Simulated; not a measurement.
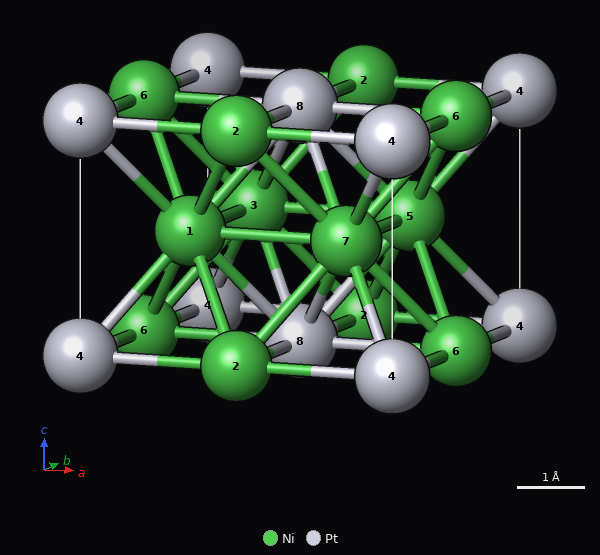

**Figure 1.** The structure (ball-and-stick view of the cell of the calculation, seen slightly off an axis; atoms are numbered from 1 in the order of the input).

## Ni₃Pt: single-point calculation (part 1 of 2)

The run: single-point calculation of Ni₃Pt (Pm-3m, 8 atoms in the cell). Method and program: DFT LDA, scalar-relativistic, plane waves, PAW, spin-polarised.

The structure derives from a Materials Project entry. Figures and captions count atoms from 1; the log counts them from 0 in places.

### The program's output
```
Engine: dft, x86_64-unknown-linux-gnu
Pseudopotentials: kind: paw
Pseudopotential: Ni, paw, valence charge 18, recommended cutoff 420 eV (normal), Ni.paw
Pseudopotential: Pt, paw, valence charge 18, recommended cutoff 420 eV (normal), Pt.paw
Functional definition: SPW92
  exchange = slater_x
  correlation = pw_c
Crystal: 8 atoms, lattice volume = 90.379 Å³
Basis set: ecut = 420 eV, 1767 PW (Γ)
Bands: 90, of which v1, the nominal top of the filled ones, is band 72 counted from 1 (71 counted from 0)
Symmetry: 4 space group operations
Space group: Pmm2 (ITA 25), of the structure as read, at distance tolerance 4.5e-5 Å
Magnetic group: BNS 25.64 (UNI 162), of the structure as read, at distance tolerance 4.5e-5 Å
k-points: 80 of 288 (time reversal used)
Non-local potential: Ni, projectors of the file, l = 0: 3, l = 1: 2, l = 2: 3, l = 3: 1
Non-local potential: Pt, projectors of the file, l = 0: 3, l = 1: 2, l = 2: 2, l = 3: 1
PAW form: soft (Blöchl's): semilocal exchange-correlation on the pseudo side does not see the compensation charge
PAW frozen core: Ni, regenerated for the run's functional, and the local potential with it (the file was generated under x = pbe(κ = 0.804, μ = 0.2195149727645171), c = pbe(β = 0.06672455060314922))
PAW frozen core: Pt, regenerated for the run's functional, and the local potential with it (the file was generated under x = pbe(κ = 0.804, μ = 0.2195149727645171), c = pbe(β = 0.06672455060314922))
PAW one-centre angular grid: Ni, 590 points (default); XC on 64 Gauss nodes
PAW one-centre angular grid: Pt, 590 points (default); XC on 64 Gauss nodes
Initial density: superposition of atomic densities (chi_scale 0.1, normalization cell)
Starting moments: Σ|m| = 4.8 μB on 6 of 8 sites
Starting magnetic order: antiferromagnet; a translation exchanges its spin sublattices: spin-degenerate at every k-point
Initial wavefunctions: pseudopotential atomic-orbital guess
Functional: x = slater, c = lda
SCF iter   1: F=—  HF=-59139.637426 eV  |F-HF|=—  |Δ(HF+E_count)|=         —  Δρ=1.51e-1 (↑1.51e-1 ↓1.51e-1)  dr2=9.56e1  dr2_m=3.62e0  M=0.000 μB ∫|m|=1.294 μB  β_m=0.30  ethr=3.10e-3  ⟨swp⟩=4.8  Hψ=22274  notcnv=0  defer=290
preconditioner: auto → Kerker (q_TF=auto, 2.949 Å⁻¹)  [metal: Δε(μ)=0.001 eV  Ē_g=10.021 eV  σ=0.050 eV  W_gap=0.01  n_scr=38 (ndim 8)  ℏωp=34.9 eV  f_vac=0.000  D(μ)=15.89/eV (n_scr^D=282)]
spin=Collinear: Kerker preconditioning applied to the charge; magnetization (m = ρ↑ − ρ↓) channel mixes plain (no charge-response kernel on spin).
SCF iter   2: F=—  HF=-59132.152097 eV  |F-HF|=—  |Δ(HF+E_count)|=    7.49e0  Δρ=6.03e-2 (↑6.03e-2 ↓6.03e-2)  dr2=5.22e0  dr2_m=5.29e-1  M=0.000 μB ∫|m|=2.265 μB  β_m=0.30  ethr=3.10e-3  ⟨swp⟩=3.0  Hψ=13880  notcnv=0  defer=856
SCF iter   3: F=—  HF=-59130.818789 eV  |F-HF|=—  |Δ(HF+E_count)|=    1.33e0  Δρ=3.31e-2 (↑3.31e-2 ↓3.31e-2)  dr2=2.16e0  dr2_m=5.90e-1  M=0.000 μB ∫|m|=1.853 μB  β_m=0.30  ethr=3.10e-3  ⟨swp⟩=2.7  Hψ=11512  notcnv=0  defer=793
SCF iter   4: F=—  HF=-59130.528104 eV  |F-HF|=—  |Δ(HF+E_count)|=   2.91e-1  Δρ=2.20e-2 (↑2.20e-2 ↓2.20e-2)  dr2=3.16e-1  dr2_m=3.10e-1  M=0.000 μB ∫|m|=1.825 μB  β_m=0.30  ethr=1.50e-3  ⟨swp⟩=2.1  Hψ=10095  notcnv=0  defer=793
SCF iter   5: F=—  HF=-59130.551154 eV  |F-HF|=—  |Δ(HF+E_count)|=   2.31e-2  Δρ=1.97e-2 (↑1.97e-2 ↓1.97e-2)  dr2=3.24e-1  dr2_m=2.20e-1  M=0.000 μB ∫|m|=1.719 μB  β_m=0.30  ethr=2.20e-4  ⟨swp⟩=2.1  Hψ=8911  notcnv=0  defer=787
SCF iter   6: F=—  HF=-59130.588651 eV  |F-HF|=—  |Δ(HF+E_count)|=   3.75e-2  Δρ=1.50e-2 (↑1.50e-2 ↓1.50e-2)  dr2=2.88e-1  dr2_m=1.21e-1  M=0.000 μB ∫|m|=1.683 μB  β_m=0.30  ethr=2.20e-4  ⟨swp⟩=2.0  Hψ=10258  notcnv=0  defer=787
SCF iter   7: F=—  HF=-59130.567095 eV  |F-HF|=—  |Δ(HF+E_count)|=   2.16e-2  Δρ=1.31e-2 (↑1.31e-2 ↓1.31e-2)  dr2=5.95e-3  dr2_m=1.40e-1  M=0.000 μB ∫|m|=1.480 μB  β_m=0.30  ethr=2.00e-4  ⟨swp⟩=2.1  Hψ=8880  notcnv=0  defer=787
Mixer restart at iter 7: flushing history
spin-set hold released at iteration 7 (site moments contracting): the magnetisation degrees of freedom join the quasi-Newton model from the next iteration; the mixer history was flushed
SCF iter   8: F=—  HF=-59130.575611 eV  |F-HF|=—  |Δ(HF+E_count)|=   8.52e-3  Δρ=1.17e-2 (↑1.17e-2 ↓1.17e-2)  dr2=2.96e-3  dr2_m=1.13e-1  M=0.000 μB ∫|m|=1.367 μB  β_m=0.45  ethr=4.13e-6  ⟨swp⟩=2.0  Hψ=9106  notcnv=0  defer=787
SCF iter   9: F=—  HF=-59130.637755 eV  |F-HF|=—  |Δ(HF+E_count)|=   6.21e-2  Δρ=1.83e-2 (↑1.83e-2 ↓1.83e-2)  dr2=7.70e-1  dr2_m=5.16e-2  M=0.000 μB ∫|m|=0.970 μB  β_m=0.16  ethr=2.05e-6  ⟨swp⟩=3.0  Hψ=14738  notcnv=0  defer=787  recentre
SCF iter  10: F=—  HF=-59130.597591 eV  |F-HF|=—  |Δ(HF+E_count)|=   4.02e-2  Δρ=9.47e-3 (↑9.47e-3 ↓9.47e-3)  dr2=4.87e-2  dr2_m=6.05e-2  M=0.000 μB ∫|m|=1.002 μB  β_m=0.18  ethr=2.05e-6  ⟨swp⟩=3.0  Hψ=14208  notcnv=0  defer=787
SCF iter  11: F=—  HF=-59130.610449 eV  |F-HF|=—  |Δ(HF+E_count)|=   1.29e-2  Δρ=3.65e-3 (↑3.65e-3 ↓3.65e-3)  dr2=6.00e-4  dr2_m=1.07e-2  M=0.000 μB ∫|m|=0.495 μB  β_m=0.51  ethr=2.05e-6  ⟨swp⟩=2.2  Hψ=13743  notcnv=0  defer=787
SCF iter  12: F=—  HF=-59130.614905 eV  |F-HF|=—  |Δ(HF+E_count)|=   4.46e-3  Δρ=1.48e-3 (↑1.48e-3 ↓1.48e-3)  dr2=1.18e-3  dr2_m=1.55e-3  M=0.000 μB ∫|m|=0.164 μB  β_m=0.75  ethr=4.16e-7  ⟨swp⟩=2.5  Hψ=13285  notcnv=0  defer=787
SCF iter  13: F=—  HF=-59130.616247 eV  |F-HF|=—  |Δ(HF+E_count)|=   1.34e-3  Δρ=7.04e-4 (↑7.04e-4 ↓7.04e-4)  dr2=1.14e-4  dr2_m=3.66e-4  M=0.000 μB ∫|m|=0.081 μB  β_m=0.88  ethr=4.16e-7  ⟨swp⟩=2.0  Hψ=11756  notcnv=0  defer=787
SCF iter  14: F=—  HF=-59130.616316 eV  |F-HF|=—  |Δ(HF+E_count)|=   6.86e-5  Δρ=5.14e-4 (↑5.14e-4 ↓5.14e-4)  dr2=1.12e-4  dr2_m=1.77e-4  M=0.000 μB ∫|m|=0.060 μB  β_m=0.94  ethr=7.92e-8  ⟨swp⟩=2.0  Hψ=10937  notcnv=0  defer=787
SCF iter  15: F=—  HF=-59130.616390 eV  |F-HF|=—  |Δ(HF+E_count)|=   7.38e-5  Δρ=3.19e-4 (↑3.19e-4 ↓3.19e-4)  dr2=1.90e-4  dr2_m=2.53e-5  M=0.000 μB ∫|m|=0.020 μB  β_m=0.97  ethr=7.76e-8  ⟨swp⟩=2.0  Hψ=11416  notcnv=0  defer=787
SCF iter  16: F=—  HF=-59130.616392 eV  |F-HF|=—  |Δ(HF+E_count)|=   2.74e-6  Δρ=1.22e-4 (↑1.22e-4 ↓1.22e-4)  dr2=2.64e-5  dr2_m=2.41e-6  M=0.000 μB ∫|m|=0.004 μB  β_m=0.92  ethr=7.76e-8  ⟨swp⟩=2.0  Hψ=9003  notcnv=0  defer=787
SCF iter  17: F=—  HF=-59130.616369 eV  |F-HF|=—  |Δ(HF+E_count)|=   2.31e-5  Δρ=8.73e-5 (↑8.73e-5 ↓8.73e-5)  dr2=2.06e-5  dr2_m=6.78e-8  M=0.000 μB ∫|m|=0.001 μB  β_m=0.79  ethr=1.83e-8  ⟨swp⟩=2.0  Hψ=8502  notcnv=0  defer=787
SCF iter  18: F=—  HF=-59130.616368 eV  |F-HF|=—  |Δ(HF+E_count)|=   9.16e-7  Δρ=3.77e-5 (↑3.77e-5 ↓3.77e-5)  dr2=3.07e-6  dr2_m=3.68e-8  M=0.000 μB ∫|m|=0.001 μB  β_m=0.67  ethr=1.43e-8  ⟨swp⟩=1.5  Hψ=6639  notcnv=0  defer=787
SCF iter  19: F=—  HF=-59130.616368 eV  |F-HF|=—  |Δ(HF+E_count)|=   2.53e-7  Δρ=2.70e-5 (↑2.70e-5 ↓2.70e-5)  dr2=2.16e-6  dr2_m=2.15e-8  M=0.000 μB ∫|m|=0.000 μB  β_m=0.61  ethr=2.13e-9  ⟨swp⟩=2.0  Hψ=9800  notcnv=0  defer=787
SCF iter  20: F=—  HF=-59130.616368 eV  |F-HF|=—  |Δ(HF+E_count)|=   1.31e-7  Δρ=7.04e-6 (↑7.04e-6 ↓7.04e-6)  dr2=1.13e-7  dr2_m=5.38e-9  M=0.000 μB ∫|m|=0.000 μB  β_m=0.75  ethr=1.50e-9  ⟨swp⟩=1.1  Hψ=6443  notcnv=0  defer=787
iter 21 did not close the SCF: its close was put off for a magnetic moment that had not settled (scf_convergence_deferred on its scf_iter line)
SCF iter  21: F=-59130.616368 eV  HF=-59130.616368 eV  |F-HF|=3.88e-8  |Δ(HF+E_count)|=   1.15e-8  Δρ=3.72e-6 (↑3.72e-6 ↓3.72e-6)  dr2=4.17e-8  dr2_m=3.18e-10  M=0.000 μB ∫|m|=0.000 μB  β_m=0.82  ethr=6.94e-11  ⟨swp⟩=9.4  Hψ=29664  notcnv=0
SCF iter  22: F=-59130.616368 eV  HF=-59130.616368 eV  |F-HF|=3.07e-9  |Δ(HF+E_count)|=   2.07e-9  Δρ=1.10e-6 (↑1.10e-6 ↓1.10e-6)  dr2=3.36e-9  dr2_m=1.26e-10  M=0.000 μB ∫|m|=0.000 μB  ethr=2.90e-11  ⟨swp⟩=2.0  Hψ=16426  notcnv=0
WARN: the starting moments were not kept: the SCF closed with an absolute magnetisation of 5.6e-5 μB, where they sum to 4.8 μB in size (6 sites). That is at most 0.1 of that sum. Measured as dr2_m measures the in/out step, that magnetisation stands 1.3e-9 eV from none, at or under the dr2_threshold of 1.0e-7 eV: it is no larger than a step whose dr2_m would equal this threshold. The system may hold no moment; this SCF shows only that its start led to no more than that. To try another start: raise the starting moments (crystal.atoms[].spin, magnetization.per_species, magnetization.initial_magnetization, or on a non-collinear deck that types none of these the spinor_matrix: blocks that start its atoms; where the total moment is fixed, keep their sum and leave initial_magnetization as it is; typed ones take the place of any that the run laid by itself, positive ones on a crystal's lanthanoids without a Hubbard term where scf.initial_density.shell_occupations: [] is typed) or, if the notice of its spin-set hold's release reads "site moments contracting" or "site moments show no strong build", lengthen the hold (scf.mixing.spin_hold: { on: { confirm: 4 } }). Each may lead to a state that holds a moment. A second SCF, from the converged charge density, with the starting moments and any scf.initial_density.shell_occupations laid on it anew, would have followed, and was not run: the deck does not ask for one (magnetization.retry_lost_moments is false, the default). To let it run, set magnetization.retry_lost_moments: true and run the deck again, where that key's refused combinations let it; where memory then withholds it, that run's warning says so.
SCF 1 converged in 22 iterations: F = -59130.616368 eV  dr2 = 3.36e-9
  greatest PAW one-centre occupation: 1.002 electrons in one spin orbital (limit 2), on the Ni atom at site 4 (counted from 0), in its partial waves of l = 1
```

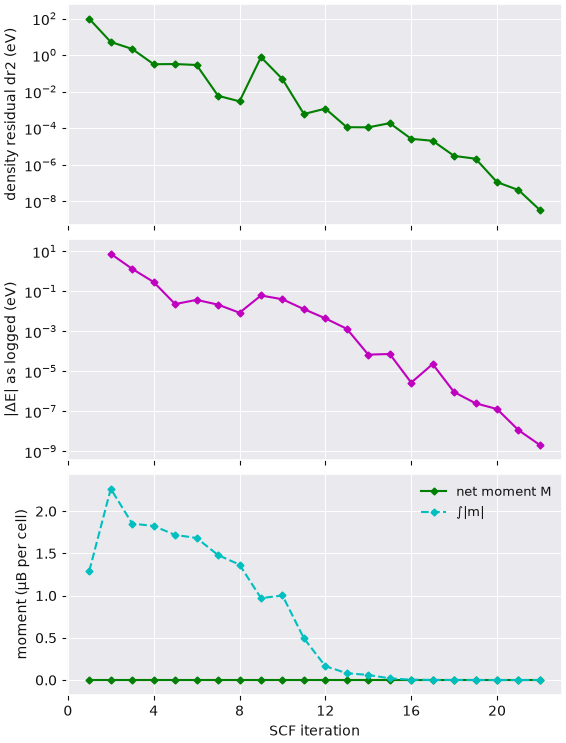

**Figure 2.** Convergence of the self-consistent field: density residual dr2, size of the energy change and magnetic moment against the SCF iteration. The residual comes down, with one marked jump up, by a factor of about 250, at step 9. The net moment stays at 0.0 μB per cell, and ∫|m| falls to zero.

```
SCF converged after 22 iterations
Magnetization: 0.0000 μB (72.0000 up, 72.0000 down)
Absolute magnetization: 0.0001 μB (∫|ρ↑−ρ↓|, with the PAW one-centre terms)
Spin contamination: 0.0000 ħ² per cell (⟨S²⟩ above its minimum at these occupations)
Per-site moments (μB) at R_I (Å): [(1.0132358148496182e-5, 1.0389333953870885), (5.732303040544035e-6, 1.0389333953870887), (1.0132358155202885e-5, 1.0389333953870885), (3.334277667093197e-8, 1.0389333953870885), (-1.0132358148496182e-5, 1.0389333953870885), (-5.732303040544036e-6, 1.0389333953870887), (-1.0132358155202884e-5, 1.0389333953870885), (-3.334277667093134e-8, 1.0389333953870887)]
Free energy (F): -59130.616368 eV
Harris-Foulkes:  -59130.616368 eV  (|F-HF|=3.07e-9)
Internal energy: -59130.592105 eV  (E = F + TS)
E sigma→0 (E₀):  -59130.604236 eV
Entropy (-TS):   -0.024263 eV (-3.033 meV/atom)
Fermi energy:    20.732240 eV
--- Per-component energies (eV) ---
  E_band       = -1763.584554
  E_kinetic    = 2986.754897
  E_local      = -23174.635026  (includes V_loc(G=0)·N_el)
  E_nonlocal   = 4249.416932
  E_hartree    = 9597.151170
  E_xc         = -1034.022767
  E_vxc        = -1269.932283  (∫ρ·V_xc dr)
  E_paw        = -27737.059998  (= ΣΔE_a)
  E_vpaw       = -3749.487704  (= ΣTr[D̂ρ^β])
  E_aug_tail   = 0.002665  (compensation charges beyond the density's cutoff)
  E_ewald      = -24021.732439
  E_core_change = 3.532462  (= ΣΔE_core)
  E_smearing   = -0.024263  (= −TS)
  E_closure    = 0.000000  (closes the sum)
  Σ components = -59130.616368   (vs F -59130.616368, Δ=0.00e0)
```

Timing: the LDA single point behind this (8 atoms in its input) took 36 s (wall time) on 2 threads of Intel Xeon 6975P-C (Granite Rapids), with a peak memory of 0.95 GiB. Launch command: `dft run input.yaml --threads 2 --pin off --max-ram 5120MiB --backend cpu --events-out ev --progress --plain --runs-dir out`. The host was shared, and the program was a development build.
